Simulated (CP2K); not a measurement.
# HF/3-21G run of C2H3F (SMILES C=CF)

Aim: the vertical singlet–triplet gap of C2H3F at HF/3-21G, from 2 runs. 

The results are computed with CP2K 2026.2.

3 further runs of the same task are left out: 3 set aside as unsound or not needed.

**Measured values to compare with.**

NIST CCCBDB quotes, for the gas: dipole moment 1.43 D.

The runs below are set against these values where they give the same quantity.

### Step 1. The system as given

C2H3F has 6 atoms, charge 0, and is taken as a singlet. As SMILES, `C=CF`. Geometry: relaxed at PBE0-D4/def2-TZVP.

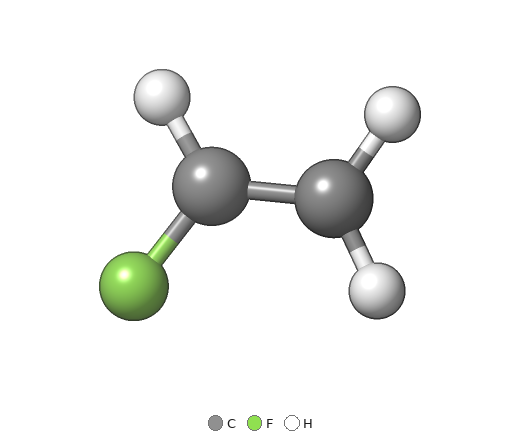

The structure, seen from a chosen angle (carbon grey, fluorine green, hydrogen white).

### Step 2. A single-point energy at HF/3-21G

Contents of calc.inp:

```
&GLOBAL
   PROJECT_NAME calc
   RUN_TYPE ENERGY
   PRINT_LEVEL MEDIUM
&END GLOBAL
&FORCE_EVAL
   METHOD Quickstep
   &DFT
      BASIS_SET_FILE_NAME ./3_21g.basis
      POTENTIAL_FILE_NAME POTENTIAL
      &QS
         METHOD GAPW
         EPS_DEFAULT 1.0E-10
      &END QS
      &MGRID
         CUTOFF 280
         REL_CUTOFF 50
         NGRIDS 4
      &END MGRID
      &POISSON
         PERIODIC NONE
         POISSON_SOLVER MULTIPOLE
      &END POISSON
      &SCF
         SCF_GUESS ATOMIC
         EPS_SCF 1.0E-06
         MAX_SCF 40
         &OT
            MINIMIZER DIIS
            PRECONDITIONER FULL_SINGLE_INVERSE
         &END OT
         &OUTER_SCF
            EPS_SCF 1.0E-06
            MAX_SCF 10
         &END OUTER_SCF
      &END SCF
      &XC
         &XC_FUNCTIONAL NONE
         &END XC_FUNCTIONAL
         &HF
            FRACTION 1
            &SCREENING
               EPS_SCHWARZ 1.0E-10
            &END SCREENING
            &MEMORY
               MAX_MEMORY 1050
            &END MEMORY
         &END HF
      &END XC
      &PRINT
         &MOMENTS
            PERIODIC F
            REFERENCE COM
            MAX_MOMENT 1
         &END MOMENTS
         &MO_CUBES
            NLUMO 3
            NHOMO -1
            WRITE_CUBE F
         &END MO_CUBES
         &LOWDIN ON
         &END LOWDIN
         &HIRSHFELD OFF
         &END HIRSHFELD
      &END PRINT
   &END DFT
   &SUBSYS
      &CELL
         ABC 9.1 9.2 8.6
         PERIODIC NONE
      &END CELL
      &COORD
         UNIT bohr
         C     -1.0132711     0.1443751    -0.8367707
         C      0.9259658    -0.0308025     0.7116709
         F      1.8258534    -2.2533094     1.5032771
         H     -1.9726851    -1.5180170    -1.5431504
         H     -1.6633369     1.9919603    -1.4167277
         H      1.9768425     1.5446621     1.4942064
      &END COORD
      &TOPOLOGY
         &CENTER_COORDINATES
         &END CENTER_COORDINATES
      &END TOPOLOGY
      &KIND C
         BASIS_SET 3-21G
         POTENTIAL ALL
         LEBEDEV_GRID 194
         RADIAL_GRID 100
      &END KIND
      &KIND F
         BASIS_SET 3-21G
         POTENTIAL ALL
         LEBEDEV_GRID 194
         RADIAL_GRID 100
      &END KIND
      &KIND H
         BASIS_SET 3-21G
         POTENTIAL ALL
         LEBEDEV_GRID 194
         RADIAL_GRID 100
      &END KIND
   &END SUBSYS
&END FORCE_EVAL
```

Started as:

```sh
$ OMP_NUM_THREADS=1 cp2k.psmp -i calc.inp > calc.out 2>&1
```

The program printed:

```text
CP2K| version string:                                       CP2K version 2026.2
[...]
 GLOBAL| Method name                                                        CP2K
[...]
 GLOBAL| Run type                                                         ENERGY
[...]
 DFT| Spin restricted Kohn-Sham (RKS) calculation                            RKS
 DFT| Multiplicity                                                             1
[...]
 DFT| Charge                                                                   0
[...]
 QS| Method:                                                                GAPW
[...]
 QS| Density cutoff [a.u.]:                                                140.0
[...]
 QS| Relative density cutoff [a.u.]:                                        25.0
[...]
                             - Atoms:                                          6
[...]
                             - Spherical basis functions:                     33
[...]
 Number of electrons:                                                         24
[...]
     1 OT DIIS     0.80E-01    0.9     0.76120394      -170.4972030956 -1.70E+02
[...]
    11 OT DIIS     0.80E-01    0.3     0.00000047      -175.9204422918 -3.55E-12
  *** SCF run converged in    11 steps ***
[...]
  Overlap energy of the core charge distribution:               0.00000984800407
  Self energy of the core charge distribution:               -167.02030479950878
  Core Hamiltonian energy:                                    -17.19447191069287
  Hartree energy:                                              49.49998839497788
  Exchange-correlation energy:                                  0.00000000000000
  Hartree-Fock Exchange energy:                               -21.41810775640975
[...]
                     Mulliken Population Analysis
 #  Atom  Element  Kind  Atomic population                           Net charge
       1     C        1          6.524581                             -0.524581
       2     C        1          5.785923                              0.214077
       3     F        2          9.396511                             -0.396511
       4     H        3          0.754367                              0.245633
       5     H        3          0.770990                              0.229010
       6     H        3          0.767628                              0.232372
 # Total charge                             24.000000                  0.000000
[...]
  Dipole moment [Debye]
    X= -0.5230508E+00 Y=  0.1611064E+01 Z= -0.4710044E+00  Total=      1.7581110
[...]
 HOMO - LUMO gap [eV] :   15.402423
 ENERGY| Total FORCE_EVAL ( QS ) energy [hartree]           -175.920442291831591
[...]
```

It took 30 s on 1 thread of Intel Xeon Platinum 8375C at 2.90GHz (Ice Lake), shared host; peak memory 0.47 GiB.

### Step 3. The triplet at the same level

Contents of run.inp:

```
&FORCE_EVAL
    METHOD Quickstep
    &DFT
        BASIS_SET_FILE_NAME ./3_21g.basis
        POTENTIAL_FILE_NAME POTENTIAL
        CHARGE 0
        MULTIPLICITY 3
        UNRESTRICTED_KOHN_SHAM T
        &QS
            METHOD GAPW
            EPS_DEFAULT 1.0E-10
        &END QS
        ! plane-wave cutoff in Ry
        &MGRID
            CUTOFF 280
            REL_CUTOFF 50
            NGRIDS 4
        &END MGRID
        &POISSON
            PERIODIC NONE
            POISSON_SOLVER MULTIPOLE
        &END POISSON
        &SCF
            SCF_GUESS ATOMIC
            EPS_SCF 1.0E-06
            MAX_SCF 50
            &OT ON
                MINIMIZER DIIS
                PRECONDITIONER FULL_SINGLE_INVERSE
            &END OT
            &OUTER_SCF
                EPS_SCF 1.0E-06
                MAX_SCF 10
            &END OUTER_SCF
        &END SCF
        ! exchange and correlation
        &XC
            &XC_FUNCTIONAL NONE
            &END XC_FUNCTIONAL
            &HF
                FRACTION 1
                &SCREENING
                    EPS_SCHWARZ 1.0E-10
                    SCREEN_ON_INITIAL_P F
                &END SCREENING
                &INTERACTION_POTENTIAL
                    POTENTIAL_TYPE COULOMB
                &END INTERACTION_POTENTIAL
                &MEMORY
                    MAX_MEMORY 1050
                &END MEMORY
            &END HF
        &END XC
        &PRINT
            &MOMENTS
                PERIODIC F
                REFERENCE COM
                MAX_MOMENT 1
            &END MOMENTS
            &MO_CUBES
                NLUMO 5
                NHOMO -1
                WRITE_CUBE F
            &END MO_CUBES
            &LOWDIN ON
            &END LOWDIN
            &HIRSHFELD OFF
            &END HIRSHFELD
        &END PRINT
    &END DFT
    &SUBSYS
        &CELL
            ABC [angstrom] 9.1 9.2 8.6
            PERIODIC NONE
        &END CELL
        &COORD
            UNIT bohr
            C     -1.0132711     0.1443751    -0.8367707
            C      0.9259658    -0.0308025     0.7116709
            F      1.8258534    -2.2533094     1.5032771
            H     -1.9726851    -1.5180170    -1.5431504
            H     -1.6633369     1.9919603    -1.4167277
            H      1.9768425     1.5446621     1.4942064
        &END COORD
        &TOPOLOGY
            &CENTER_COORDINATES
            &END CENTER_COORDINATES
        &END TOPOLOGY
        &KIND C
            BASIS_SET 3-21G
            POTENTIAL ALL
            LEBEDEV_GRID 194
            RADIAL_GRID 100
        &END KIND
        &KIND F
            BASIS_SET 3-21G
            POTENTIAL ALL
            LEBEDEV_GRID 194
            RADIAL_GRID 100
        &END KIND
        &KIND H
            BASIS_SET 3-21G
            POTENTIAL ALL
            LEBEDEV_GRID 194
            RADIAL_GRID 100
        &END KIND
    &END SUBSYS
&END FORCE_EVAL
&GLOBAL
    PROJECT run
    RUN_TYPE ENERGY
    PRINT_LEVEL MEDIUM
&END GLOBAL
```

Started as:

```sh
$ OMP_NUM_THREADS=1 cp2k.psmp -i run.inp > run.out 2>&1
```

The program printed:

```text
CP2K| version string:                                       CP2K version 2026.2
[...]
 GLOBAL| Method name                                                        CP2K
[...]
 GLOBAL| Run type                                                         ENERGY
[...]
 DFT| Spin unrestricted (spin-polarized) Kohn-Sham calculation               UKS
 DFT| Multiplicity                                                             3
[...]
 DFT| Charge                                                                   0
[...]
 QS| Method:                                                                GAPW
[...]
 QS| Density cutoff [a.u.]:                                                140.0
[...]
 QS| Relative density cutoff [a.u.]:                                        25.0
[...]
                             - Atoms:                                          6
[...]
                             - Spherical basis functions:                     33
[...]
 Number of electrons:                                                         13
[...]
     1 OT DIIS     0.80E-01    0.6     0.43298023      -168.2712248197 -1.68E+02
[...]
    12 OT DIIS     0.80E-01    0.4     0.00000084      -175.7818622558 -6.45E-11
  *** SCF run converged in    12 steps ***
[...]
  Overlap energy of the core charge distribution:               0.00000984800407
  Self energy of the core charge distribution:               -167.02030479950878
  Core Hamiltonian energy:                                    -16.77115825934748
  Hartree energy:                                              49.28204472472666
  Exchange-correlation energy:                                  0.00000000000000
  Hartree-Fock Exchange energy:                               -21.54578874028703
[...]
                     Mulliken Population Analysis
 #  Atom  Element  Kind  Atomic population (alpha,beta) Net charge  Spin moment
       1     C        1         3.860394     2.626031    -0.486424     1.234363
       2     C        1         3.453938     2.375069     0.170993     1.078869
       3     F        2         4.714719     4.672031    -0.386750     0.042688
       4     H        3         0.317695     0.432853     0.249452    -0.115159
       5     H        3         0.324980     0.441465     0.233556    -0.116485
       6     H        3         0.328275     0.452552     0.219173    -0.124276
 # Total charge and spin       13.000000    11.000000     0.000000     2.000000
[...]
  Dipole moment [Debye]
    X= -0.8306035E+00 Y=  0.1535958E+01 Z= -0.7134612E+00  Total=      1.8862918
[...]
 HOMO - LUMO gap [eV] :   15.811645
 ENERGY| Total FORCE_EVAL ( QS ) energy [hartree]           -175.781862255809159
[...]
```

Wall time 47 s (1 thread of Intel Xeon Platinum 8375C at 2.90GHz (Ice Lake), shared host); peak memory 0.48 GiB.

### Step 4. Outcome

At HF/3-21G:

| quantity | value |
| --- | --- |
| singlet: total energy | -175.92044 Eh |
| singlet: dipole moment | 1.76 D |
| singlet: HOMO energy | -10.41 eV |
| singlet: LUMO energy | 4.99 eV |
| singlet: HOMO–LUMO gap | 15.40 eV |
| triplet: total energy | -175.78186 Eh |
| triplet: dipole moment | 1.89 D |
| triplet: HOMO energy (highest over α and β) | -6.64 eV |
| triplet: LUMO energy (lowest over α and β) | 1.34 eV |
| triplet: ⟨S²⟩ | 2.020 |
| vertical energy of the triplet above the singlet | 3.771 eV |

**Reading.** At this shape the triplet lies 3.77 eV (87 kcal/mol) above the singlet. At HF/3-21G: The measured dipole moment is 1.43 D (NIST CCCBDB); the computed value is 0.33 D (23 %) too high.
